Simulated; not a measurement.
# C_O (−2) in a 72-atom cell of ZnO (P6_3mc)

One charge state (−2) of a substitutional impurity in ZnO (P6_3mc), run in a cell of 72 host atoms with 1 O taken out and 1 C put in.

Program: an electronic-structure code. Level of theory: plane-wave PAW DFT, PBE; relaxation and single points of a defect supercell at fixed charge in a uniform background. Results are calculated unless marked as measured.

## Step 1: The starting structure

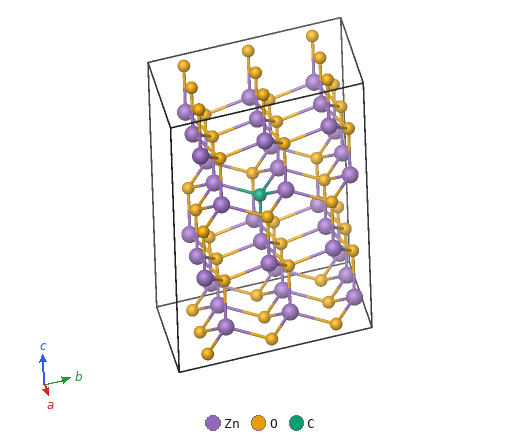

Start, viewed slightly off an axis; zinc purple, oxygen orange, carbon teal. Some periodic images of atoms are drawn too.

The cell holds 72 atoms: 36 Zn, 35 O and 1 C. Cell: a = 9.840 Å, b = 9.840 Å, c = 10.588 Å, α = 90.0°, β = 90.0°, γ = 120.0°. It derives from ZnO (space group P6_3mc). Nearest the centre at fractional (0.556, 0.444, 0.440): C36 at 0.00 Å, Zn30 at 2.00 Å, Zn62 at 2.00 Å, Zn38 at 2.00 Å, Zn33 at 2.01 Å, O31 at 3.25 Å, O27 at 3.25 Å, O59 at 3.25 Å. The cell carries charge −2.

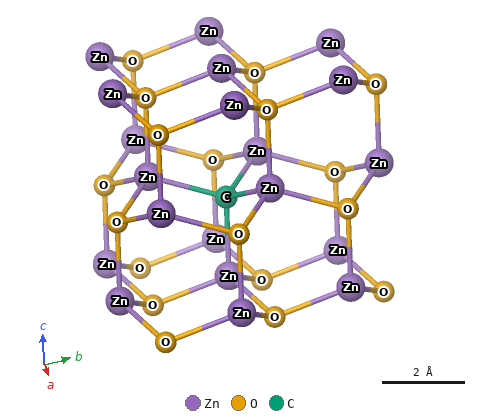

The atoms within 5 Å of the centre.

Structure file:

```xyz
72
Lattice="9.8399 0.0000 0.0000 -4.9199 8.5216 0.0000 0.0000 0.0000 10.5879" Properties=species:S:1:pos:R:3 pbc="T T T"
Zn    1.6400    0.9468    2.6547
Zn    0.0000    1.8937    0.0077
O     0.0000    1.8937    2.0146
O     1.6400    0.9468    4.6616
Zn    1.6400    0.9468    7.9487
Zn    0.0000    1.8937    5.3017
O     0.0000    1.8937    7.3085
O     1.6400    0.9468    9.9555
Zn    0.0000    3.7874    2.6547
Zn   -1.6400    4.7342    0.0077
O    -1.6400    4.7342    2.0146
O     0.0000    3.7874    4.6616
Zn    0.0000    3.7874    7.9487
Zn   -1.6400    4.7342    5.3017
O    -1.6400    4.7342    7.3085
O     0.0000    3.7874    9.9555
Zn   -1.6400    6.6279    2.6547
Zn   -3.2800    7.5747    0.0077
O    -3.2800    7.5747    2.0146
O    -1.6400    6.6279    4.6616
Zn   -1.6400    6.6279    7.9487
Zn   -3.2800    7.5747    5.3017
O    -3.2800    7.5747    7.3085
O    -1.6400    6.6279    9.9555
Zn    4.9199    0.9468    2.6547
Zn    3.2800    1.8937    0.0077
O     3.2800    1.8937    2.0146
O     4.9199    0.9468    4.6616
Zn    4.9199    0.9468    7.9487
Zn    3.2800    1.8937    5.3017
O     3.2800    1.8937    7.3085
O     4.9199    0.9468    9.9555
Zn    3.2800    3.7874    2.6547
Zn    1.6400    4.7342    0.0077
O     1.6400    4.7342    2.0146
C     3.2800    3.7874    4.6616
Zn    3.2800    3.7874    7.9487
Zn    1.6400    4.7342    5.3017
O     1.6400    4.7342    7.3085
O     3.2800    3.7874    9.9555
Zn    1.6400    6.6279    2.6547
Zn    0.0000    7.5747    0.0077
O     0.0000    7.5747    2.0146
O     1.6400    6.6279    4.6616
Zn    1.6400    6.6279    7.9487
Zn    0.0000    7.5747    5.3017
O     0.0000    7.5747    7.3085
O     1.6400    6.6279    9.9555
Zn    8.1999    0.9468    2.6547
Zn    6.5599    1.8937    0.0077
O     6.5599    1.8937    2.0146
O     8.1999    0.9468    4.6616
Zn    8.1999    0.9468    7.9487
Zn    6.5599    1.8937    5.3017
O     6.5599    1.8937    7.3085
O     8.1999    0.9468    9.9555
Zn    6.5599    3.7874    2.6547
Zn    4.9199    4.7342    0.0077
O     4.9199    4.7342    2.0146
O     6.5599    3.7874    4.6616
Zn    6.5599    3.7874    7.9487
Zn    4.9199    4.7342    5.3017
O     4.9199    4.7342    7.3085
O     6.5599    3.7874    9.9555
Zn    4.9199    6.6279    2.6547
Zn    3.2800    7.5747    0.0077
O     3.2800    7.5747    2.0146
O     4.9199    6.6279    4.6616
Zn    4.9199    6.6279    7.9487
Zn    3.2800    7.5747    5.3017
O     3.2800    7.5747    7.3085
O     4.9199    6.6279    9.9555
```

Known beforehand: the electronic dielectric constant, (5.21, 5.21, 5.27), and the static one, (10.46, 10.46, 11.47), from a response run on this crystal (DFPT, PBE) at that run's own cell.

The cell's shortest repeat is 9.8 Å.

## Step 2: Relaxing the atoms, PBE

Each atom starts 0.03 Å or so off its site in a random direction: a symmetric start keeps its symmetry, and would miss off-centre moves and Jahn–Teller distortions. Forces are taken at the zone centre alone. The cell holds 2 electrons more than the neutral one, with a uniform background that keeps it neutral on the whole.

Input file qm2.relax_smeared/input.yaml:

```yaml
crystal:
  lattice:
    - [3.27996292, 0.0, 0.0]
    - [-1.63998146, 2.84053121, 0.0]
    - [0.0, 0.0, 5.29396839]
  atoms:
    - { symbol: Zn, position: [0.66666667, 0.33333333, 0.50145862] }
    - { symbol: Zn, position: [0.33333333, 0.66666667, 0.00145862] }
    - { symbol: O, position: [0.33333333, 0.66666667, 0.38054138] }
    - { symbol: O, position: [0.66666667, 0.33333333, 0.88054138] }
  supercell: [3, 3, 2]
  defects: [{ substitution: { at: 35, symbol: C } }]
total_charge: -2
basis:
  ecutwfc: 420
  xc_grid: 2
hamiltonian:
  xc: pbe
  pseudopotentials: { kind: paw, paw: { folder: soft_1 } }
kpoints:
  mp_grid: { grid: [1, 1, 1] }
scf:
  occupations: { method: fermi_dirac, width: 0.01 }
  max_iter: 60
output:
  forces: true
  charged_corrections:
    epsilon: [5.21, 5.21, 5.27]
    static_epsilon: [10.46, 10.46, 11.47]
relax:
  f_tol: 0.008
  max_steps: 80
  random_displacement: { amplitude: 0.03, seed: 5 }
checkpoint:
  write: "../qm2.relax_smeared.run"
  compress: false
  write_wavefunctions: true
  write_every: 100000
```

Command:

```console
dft run input.yaml --threads 4 --pin off --max-ram 7536MiB --backend cpu --events-out ev --progress --plain --runs-dir out
```

Numbers of over 12 decimals in the logs are rounded to 6 here.

Log:

```text
[... repeated set-up lines and file paths are left out, and long positions are rounded to six places ...]
Engine: dft, aarch64-unknown-linux-gnu
Pseudopotentials: kind: paw
Pseudopotential: Zn, paw, valence charge 12, recommended cutoff 420 eV (normal), soft_1/Zn.paw
Pseudopotential: O, paw, valence charge 6, recommended cutoff 420 eV (normal), soft_1/O.paw
Pseudopotential: C, paw, valence charge 4, recommended cutoff 420 eV (normal), soft_1/C.paw
Functional definition: PBE
  parameter kappa = 0.804
  parameter beta = 0.066725
  exchange = pbe_x(kappa = kappa, mu = beta*pi^2/3)
  correlation = pbe_c(beta = beta)
Crystal: 72 atoms, lattice volume = 887.815 Å³
Basis set: ecut = 420 eV, 17399 PW (Γ), exchange–correlation on 144×144×144 points (8 copies of the dense FFT grid, shifted against one another)
Bands: 396, of which v1, the nominal top of the filled ones, is band 324 counted from 1 (323 counted from 0)
Symmetry: 1 space group operations
k-points: 1
Non-local potential: Zn, projectors of the file, l = 0: 2, l = 1: 2, l = 2: 3, l = 3: 1
Non-local potential: O, projectors of the file, l = 0: 2, l = 1: 2, l = 2: 1
Non-local potential: C, projectors of the file, l = 0: 2, l = 1: 2, l = 2: 1
PAW form: soft (Blöchl's): semilocal exchange-correlation on the pseudo side does not see the compensation charge
PAW one-centre angular grid: Zn, 590 points (default); XC on 64 Gauss nodes
PAW one-centre angular grid: O, 110 points (default); XC on 64 Gauss nodes
PAW one-centre angular grid: C, 110 points (default); XC on 64 Gauss nodes
Initial density: superposition of atomic densities (chi_scale 0.1, normalization cell, long waves kept (reshape's long-wave potential 0.39 eV rms))
Initial wavefunctions: pseudopotential atomic-orbital guess
Functional: x = pbe(κ = 0.804, μ = 0.219515), c = pbe(β = 0.066725)
SCF iter   1: F=—  HF=-139607.837539 eV  |F-HF|=—  |Δ(HF+E_count)|=         —  Δρ=1.01e-1  dr2=8.31e1  ethr=3.10e-3  ⟨swp⟩=5.0  Hψ=1568  notcnv=0  defer=57
preconditioner: auto → Resta (q_TF=auto, 2.589 Å⁻¹)  ε∞=6.7  [insulator: Δε(μ)=0.858 eV  Ē_g=13.279 eV  σ=0.010 eV  W_gap=1.00  n_scr=242 (ndim 8)  ℏωp=31.7 eV  f_vac=0.001  D(μ)=0.00/eV (n_scr^D=0)  ε∞_Penn≈6.7]
SCF iter   2: F=—  HF=-139591.637009 eV  |F-HF|=—  |Δ(HF+E_count)|=    1.62e1  Δρ=2.93e-2  dr2=2.09e1  ethr=3.10e-3  ⟨swp⟩=2.0  Hψ=754  notcnv=0  defer=63
SCF iter   3: F=—  HF=-139587.705265 eV  |F-HF|=—  |Δ(HF+E_count)|=    3.93e0  Δρ=1.94e-2  dr2=2.70e0  ethr=3.10e-3  ⟨swp⟩=3.0  Hψ=754  notcnv=0  defer=63
SCF iter   4: F=—  HF=-139587.530597 eV  |F-HF|=—  |Δ(HF+E_count)|=   1.75e-1  Δρ=1.57e-2  dr2=2.06e0  ethr=4.17e-4  ⟨swp⟩=2.0  Hψ=754  notcnv=0  defer=63
SCF iter   5: F=—  HF=-139587.497188 eV  |F-HF|=—  |Δ(HF+E_count)|=   3.34e-2  Δρ=1.08e-2  dr2=9.25e-1  ethr=3.18e-4  ⟨swp⟩=2.0  Hψ=631  notcnv=0  defer=63
SCF iter   6: F=—  HF=-139587.546733 eV  |F-HF|=—  |Δ(HF+E_count)|=   4.95e-2  Δρ=8.26e-3  dr2=2.20e0  ethr=1.43e-4  ⟨swp⟩=2.0  Hψ=468  notcnv=0  defer=63
SCF iter   7: F=—  HF=-139587.547982 eV  |F-HF|=—  |Δ(HF+E_count)|=   1.25e-3  Δρ=6.76e-3  dr2=4.53e-1  ethr=1.43e-4  ⟨swp⟩=2.0  Hψ=344  notcnv=0  defer=63
SCF iter   8: F=—  HF=-139587.512816 eV  |F-HF|=—  |Δ(HF+E_count)|=   3.52e-2  Δρ=2.37e-3  dr2=5.37e-2  ethr=6.99e-5  ⟨swp⟩=2.0  Hψ=526  notcnv=0  defer=63
SCF iter   9: F=—  HF=-139587.517203 eV  |F-HF|=—  |Δ(HF+E_count)|=   4.39e-3  Δρ=3.98e-3  dr2=1.13e-1  ethr=8.28e-6  ⟨swp⟩=2.0  Hψ=754  notcnv=0  defer=63
SCF iter  10: F=—  HF=-139587.515676 eV  |F-HF|=—  |Δ(HF+E_count)|=   1.53e-3  Δρ=2.38e-3  dr2=4.72e-2  ethr=8.28e-6  ⟨swp⟩=1.0  Hψ=333  notcnv=0  defer=63
SCF iter  11: F=—  HF=-139587.517059 eV  |F-HF|=—  |Δ(HF+E_count)|=   1.38e-3  Δρ=2.22e-3  dr2=1.31e-1  ethr=7.28e-6  ⟨swp⟩=2.0  Hψ=334  notcnv=0  defer=63  recentre
SCF iter  12: F=—  HF=-139587.515925 eV  |F-HF|=—  |Δ(HF+E_count)|=   1.13e-3  Δρ=1.46e-3  dr2=2.42e-2  ethr=7.28e-6  ⟨swp⟩=2.0  Hψ=335  notcnv=0  defer=63
SCF iter  13: F=—  HF=-139587.515854 eV  |F-HF|=—  |Δ(HF+E_count)|=   7.04e-5  Δρ=5.33e-4  dr2=6.31e-3  ethr=3.74e-6  ⟨swp⟩=1.0  Hψ=333  notcnv=0  defer=63
SCF iter  14: F=—  HF=-139587.515949 eV  |F-HF|=—  |Δ(HF+E_count)|=   9.42e-5  Δρ=3.99e-4  dr2=3.97e-3  ethr=9.74e-7  ⟨swp⟩=1.0  Hψ=333  notcnv=0  defer=63
SCF iter  15: F=—  HF=-139587.515891 eV  |F-HF|=—  |Δ(HF+E_count)|=   5.74e-5  Δρ=1.95e-4  dr2=1.01e-3  ethr=6.13e-7  ⟨swp⟩=1.0  Hψ=333  notcnv=0  defer=63
SCF iter  16: F=—  HF=-139587.516810 eV  |F-HF|=—  |Δ(HF+E_count)|=   9.19e-4  Δρ=7.42e-5  dr2=1.01e-4  ethr=1.55e-7  ⟨swp⟩=1.0  Hψ=333  notcnv=0  defer=63
SCF iter  17: F=—  HF=-139587.516814 eV  |F-HF|=—  |Δ(HF+E_count)|=   3.64e-6  Δρ=4.57e-5  dr2=1.92e-5  ethr=1.55e-8  ⟨swp⟩=1.0  Hψ=333  notcnv=0  defer=63
SCF iter  18: F=—  HF=-139587.516815 eV  |F-HF|=—  |Δ(HF+E_count)|=   1.15e-6  Δρ=5.44e-5  dr2=2.14e-5  ethr=2.97e-9  ⟨swp⟩=2.0  Hψ=623  notcnv=0  defer=63
SCF iter  19: F=—  HF=-139587.516815 eV  |F-HF|=—  |Δ(HF+E_count)|=   2.08e-7  Δρ=4.12e-5  dr2=1.32e-5  ethr=2.97e-9  ⟨swp⟩=2.0  Hψ=622  notcnv=0  defer=63
SCF iter  20: F=—  HF=-139587.516815 eV  |F-HF|=—  |Δ(HF+E_count)|=   6.78e-8  Δρ=1.59e-5  dr2=1.99e-6  ethr=2.03e-9  ⟨swp⟩=1.0  Hψ=333  notcnv=0  defer=63
SCF iter  21: F=-139587.516815 eV  HF=-139587.516815 eV  |F-HF|=5.22e-7  |Δ(HF+E_count)|=   2.32e-7  Δρ=1.03e-5  dr2=9.03e-7  ethr=2.47e-10  ⟨swp⟩=3.0  Hψ=1015  notcnv=0
SCF 1 converged in 21 iterations: F = -139587.516815 eV  dr2 = 9.03e-7
  greatest PAW one-centre occupation: 0.988 electrons in one spin orbital (limit 2), on the Zn atom at site 8 (counted from 0), in its partial waves of l = 2
relax step   1: F+E_penalty+E_count = -139587.51681480 eV  Δ(F+E_penalty+E_count) = +0.000e0 eV  max|allowed force component| = 6.050e-1 eV/Å  Δτ_max = 0.0000 Å  (21 SCF iters, dr2 threshold 1.60e-6 eV, accepted)
[... the SCF cycles and remarks between the steps are left out from here to the last step ...]
relax step   2: F+E_penalty+E_count = -139587.74788909 eV  Δ(F+E_penalty+E_count) = -2.311e-1 eV  max|allowed force component| = 4.080e-1 eV/Å  Δτ_max = 0.0422 Å  (31 SCF iters, dr2 threshold 2.29e-5 eV, accepted)
relax step   3: F+E_penalty+E_count = -139587.93166657 eV  Δ(F+E_penalty+E_count) = -1.838e-1 eV  max|allowed force component| = 8.294e-2 eV/Å  Δτ_max = 0.0754 Å  (31 SCF iters, dr2 threshold 1.04e-5 eV, accepted)
relax step   4: F+E_penalty+E_count = -139587.93461272 eV  Δ(F+E_penalty+E_count) = -2.946e-3 eV  max|allowed force component| = 7.462e-2 eV/Å  Δτ_max = 0.0365 Å  (37 SCF iters, dr2 threshold 4.30e-7 eV, accepted)
[...]
SCF iter   4: F=—  HF=-139587.939326 eV  |F-HF|=—  |Δ(HF+E_count)|=   3.80e-5  Δρ=1.11e-4  dr2=1.62e-4  ethr=2.23e-7  ⟨swp⟩=1.0  Hψ=333  notcnv=0  defer=63
SCF iter   5: F=—  HF=-139587.939343 eV  |F-HF|=—  |Δ(HF+E_count)|=   1.68e-5  Δρ=1.14e-4  dr2=1.49e-4  ethr=2.50e-8  ⟨swp⟩=1.0  Hψ=333  notcnv=0  defer=63
SCF iter   6: F=—  HF=-139587.939331 eV  |F-HF|=—  |Δ(HF+E_count)|=   1.18e-5  Δρ=9.13e-5  dr2=1.01e-4  ethr=2.31e-8  ⟨swp⟩=1.0  Hψ=333  notcnv=0  defer=63
SCF iter   7: F=—  HF=-139587.939344 eV  |F-HF|=—  |Δ(HF+E_count)|=   1.27e-5  Δρ=7.21e-5  dr2=6.89e-5  ethr=1.55e-8  ⟨swp⟩=1.0  Hψ=333  notcnv=0  defer=63
SCF iter   8: F=—  HF=-139587.939396 eV  |F-HF|=—  |Δ(HF+E_count)|=   5.18e-5  Δρ=5.94e-5  dr2=4.75e-5  ethr=1.06e-8  ⟨swp⟩=2.0  Hψ=623  notcnv=0  defer=63
SCF iter   9: F=—  HF=-139587.939640 eV  |F-HF|=—  |Δ(HF+E_count)|=   2.44e-4  Δρ=4.13e-5  dr2=2.26e-5  ethr=7.33e-9  ⟨swp⟩=2.0  Hψ=623  notcnv=0  defer=63
SCF iter  10: F=—  HF=-139587.939638 eV  |F-HF|=—  |Δ(HF+E_count)|=   1.93e-6  Δρ=3.60e-5  dr2=1.48e-5  ethr=3.50e-9  ⟨swp⟩=1.0  Hψ=333  notcnv=0  defer=63
SCF iter  11: F=—  HF=-139587.939638 eV  |F-HF|=—  |Δ(HF+E_count)|=   1.50e-7  Δρ=2.76e-5  dr2=8.26e-6  ethr=2.28e-9  ⟨swp⟩=1.0  Hψ=333  notcnv=0  defer=63
SCF iter  12: F=—  HF=-139587.939641 eV  |F-HF|=—  |Δ(HF+E_count)|=   2.28e-6  Δρ=2.13e-5  dr2=5.00e-6  ethr=1.28e-9  ⟨swp⟩=2.0  Hψ=623  notcnv=0  defer=63
SCF iter  13: F=—  HF=-139587.939642 eV  |F-HF|=—  |Δ(HF+E_count)|=   9.00e-7  Δρ=1.37e-5  dr2=2.29e-6  ethr=7.72e-10  ⟨swp⟩=2.0  Hψ=623  notcnv=0  defer=63
SCF iter  14: F=—  HF=-139587.939642 eV  |F-HF|=—  |Δ(HF+E_count)|=   1.25e-7  Δρ=1.27e-5  dr2=1.85e-6  ethr=3.54e-10  ⟨swp⟩=2.0  Hψ=623  notcnv=0  defer=63
SCF iter  15: F=—  HF=-139587.939642 eV  |F-HF|=—  |Δ(HF+E_count)|=   2.39e-7  Δρ=1.08e-5  dr2=1.05e-6  ethr=2.85e-10  ⟨swp⟩=2.0  Hψ=623  notcnv=0  defer=63
SCF iter  16: F=—  HF=-139587.939642 eV  |F-HF|=—  |Δ(HF+E_count)|=   4.80e-9  Δρ=9.73e-6  dr2=9.98e-7  ethr=1.63e-10  ⟨swp⟩=1.0  Hψ=333  notcnv=0  defer=63
SCF iter  17: F=—  HF=-139587.939642 eV  |F-HF|=—  |Δ(HF+E_count)|=   9.63e-9  Δρ=7.44e-6  dr2=6.42e-7  ethr=1.54e-10  ⟨swp⟩=1.0  Hψ=333  notcnv=0  defer=63
SCF iter  18: F=—  HF=-139587.939642 eV  |F-HF|=—  |Δ(HF+E_count)|=   5.61e-8  Δρ=8.60e-6  dr2=6.90e-7  ethr=9.90e-11  ⟨swp⟩=2.0  Hψ=623  notcnv=0  defer=63
SCF iter  19: F=—  HF=-139587.939642 eV  |F-HF|=—  |Δ(HF+E_count)|=   4.31e-8  Δρ=5.24e-6  dr2=3.58e-7  ethr=9.90e-11  ⟨swp⟩=2.0  Hψ=623  notcnv=0  defer=63
SCF iter  20: F=—  HF=-139587.939642 eV  |F-HF|=—  |Δ(HF+E_count)|=   1.86e-8  Δρ=5.02e-6  dr2=3.34e-7  ethr=5.52e-11  ⟨swp⟩=1.0  Hψ=333  notcnv=0  defer=63
SCF iter  21: F=—  HF=-139587.939642 eV  |F-HF|=—  |Δ(HF+E_count)|=   2.08e-8  Δρ=4.59e-6  dr2=2.78e-7  ethr=5.15e-11  ⟨swp⟩=2.0  Hψ=623  notcnv=0  defer=63
SCF iter  22: F=—  HF=-139587.939642 eV  |F-HF|=—  |Δ(HF+E_count)|=   1.32e-8  Δρ=4.19e-6  dr2=2.09e-7  ethr=4.29e-11  ⟨swp⟩=2.0  Hψ=337  notcnv=0  defer=63
SCF iter  23: F=—  HF=-139587.939642 eV  |F-HF|=—  |Δ(HF+E_count)|=   2.14e-8  Δρ=3.45e-6  dr2=1.37e-7  ethr=3.22e-11  ⟨swp⟩=2.0  Hψ=623  notcnv=0  defer=63
SCF iter  24: F=—  HF=-139587.939642 eV  |F-HF|=—  |Δ(HF+E_count)|=   4.66e-9  Δρ=3.84e-6  dr2=1.34e-7  ethr=2.11e-11  ⟨swp⟩=2.0  Hψ=337  notcnv=0  defer=63
SCF iter  25: F=-139587.939642 eV  HF=-139587.939642 eV  |F-HF|=3.60e-8  |Δ(HF+E_count)|=   3.55e-9  Δρ=2.38e-6  dr2=5.76e-8  ethr=9.88e-12  ⟨swp⟩=2.0  Hψ=1026  notcnv=0
SCF 6 converged in 25 iterations: F = -139587.939642 eV  dr2 = 5.76e-8
relax step   6: F+E_penalty+E_count = -139587.93964163 eV  Δ(F+E_penalty+E_count) = -9.940e-5 eV  max|allowed force component| = 3.972e-3 eV/Å  Δτ_max = 0.0029 Å  (25 SCF iters, accepted)
NSCF: frozen V_eff on 1 k-points
the band table was solved once a step of the walk had ended and its energy, with any forces and stress, was formed, with the checks that follow a solve (1409 applications of the Hamiltonian). They found nothing against the state; [...]
SCF converged after 25 iterations
Free energy (F): -139587.939642 eV
Harris-Foulkes:  -139587.939642 eV  (|F-HF|=3.60e-8)
Internal energy: -139587.901751 eV  (E = F + TS)
E sigma→0 (E₀):  -139587.920696 eV
Entropy (-TS):   -0.037891 eV (-0.526 meV/atom)
Fermi energy:    7.529057 eV
--- Per-component energies (eV) ---
  E_band       = 909.821031
  E_kinetic    = 11258.129056
  E_local      = -80675.371027  (includes V_loc(G=0)·N_el)
  E_nonlocal   = 31571.556306
  E_hartree    = 30305.343420
  E_xc         = -5357.522374
  E_vxc        = -5068.258239  (∫ρ·V_xc dr)
  E_paw        = -74204.332736  (= ΣΔE_a)
  E_vpaw       = -16786.943349  (= ΣTr[D̂ρ^β])
  E_aug_tail   = 0.016786  (compensation charges beyond the density's cutoff)
  E_ewald      = -52485.721182
  E_smearing   = -0.037891  (= −TS)
  E_closure    = 0.000000  (closes the sum)
  E_deformation_potential = -27.115393  (in the stress; not in F)
  Σ components = -139587.939642   (vs F -139587.939642, Δ=0.00e0)
--- Forces (eV/Å), atoms counted from 1 ---
  atom   1  Zn     0.00066404     0.00044230     0.00012439
  atom   2  Zn    -0.00019269     0.00021538     0.00039388
  [... 24 atoms left out ...]
  atom  27  O     -0.00038409     0.00009688    -0.00009071
  [... 2 atoms left out ...]
  atom  30  Zn    -0.00108173     0.00397228    -0.00105853
  atom  31  O     -0.00016716    -0.00086112     0.00116321
  [... 1 atom left out ...]
  atom  33  Zn     0.00154088    -0.00077513    -0.00192215
  [... 2 atoms left out ...]
  atom  36  C     -0.00088370    -0.00240990    -0.00172826
  [... 1 atom left out ...]
  atom  38  Zn     0.00057461     0.00042690     0.00054424
  atom  39  O      0.00033642    -0.00004153     0.00035611
  [... 19 atoms left out ...]
  atom  59  O     -0.00118054    -0.00030637     0.00035723
  [... 2 atoms left out ...]
  atom  62  Zn    -0.00037751     0.00027869     0.00168804
  atom  63  O      0.00026853     0.00033802     0.00051373
  [... 9 atoms left out ...]
  max |Σ_I F_I| component: 6.53e-5 eV/Å
--- Charged-cell corrections in eV (Makov–Payne, q = -2.000 e, ε = [10.460, 10.460, 11.470]) ---
  F (periodic)     = -139587.939642  (uncorrected; the corrections below are reported, never added to it)
  E_corr1          = +0.791978  (monopole, q²α_M/2ε̄L, of the cell on which ε is isotropic)
  F Makov-Payne    = -139587.147663  (F + E_corr1; no measured alignment; for a localised charge, not one spread in a band: unchecked)
  no potential alignment in this run, which stands beside a crystal: run the host's input off dft write-host-input, and read the two finished runs by dft place-levels (neither reads a slab, a wire or a sheet, whose cell leaves a vacuum)
--- Band table (eV) ---
  k-point 0: bands = ["-11.1174", "-10.7958", "-10.7768", "-10.6928", [... 388 left out ...] "15.4725", "15.4846", "15.6522", "16.1775"]
--- Relaxed structure (6 steps of the walk, 6 accepted, 0 SCFs on fresh bases) ---
  F+E_penalty+E_count = -139587.93964163 eV   max|allowed force component| = 3.972e-3 eV/Å
  atoms:
    - { symbol: Zn, position: [0.225597, 0.112837, 0.250450] }
    - { symbol: Zn, position: [0.110797, 0.221994, 0.002343] }
    [... 24 atoms left out ...]
    - { symbol: O, position: [0.443421, 0.220130, 0.182661] }
    [... 2 atoms left out ...]
    - { symbol: Zn, position: [0.446446, 0.226609, 0.502670] }
    - { symbol: O, position: [0.441978, 0.217325, 0.693419] }
    [... 1 atom left out ...]
    - { symbol: Zn, position: [0.555723, 0.444562, 0.253732] }
    [... 2 atoms left out ...]
    - { symbol: C, position: [0.555570, 0.444365, 0.437204] }
    [... 1 atom left out ...]
    - { symbol: Zn, position: [0.446305, 0.552850, 0.502509] }
    - { symbol: O, position: [0.441950, 0.557825, 0.693324] }
    [... 19 atoms left out ...]
    - { symbol: O, position: [0.780106, 0.556655, 0.182505] }
    [... 2 atoms left out ...]
    - { symbol: Zn, position: [0.773357, 0.553171, 0.502205] }
    - { symbol: O, position: [0.782513, 0.557842, 0.693139] }
    [... 9 atoms left out ...]
```

It took 2 min on 4 threads of Arm Neoverse V2, shared host; peak memory 1.4 GiB.

(Continued in part 2 of 2.)

[Logs are printed without paths, hosts, clocks, repeated set-up lines and the standing remarks that a program may print on its own settings, such as how far it seeks lower states.]

[Hosts, paths, dates, database ids (printed as entryN), source tags and the programs' standing remarks are cut or masked in the printed files.]

[A defect's name tells the site on which it was built; relaxed atoms can leave that site.]

[For some hosts the program warned that the k-mesh of the response run may be too coarse for force constants and the static dielectric constant; such warnings are not shown here.]
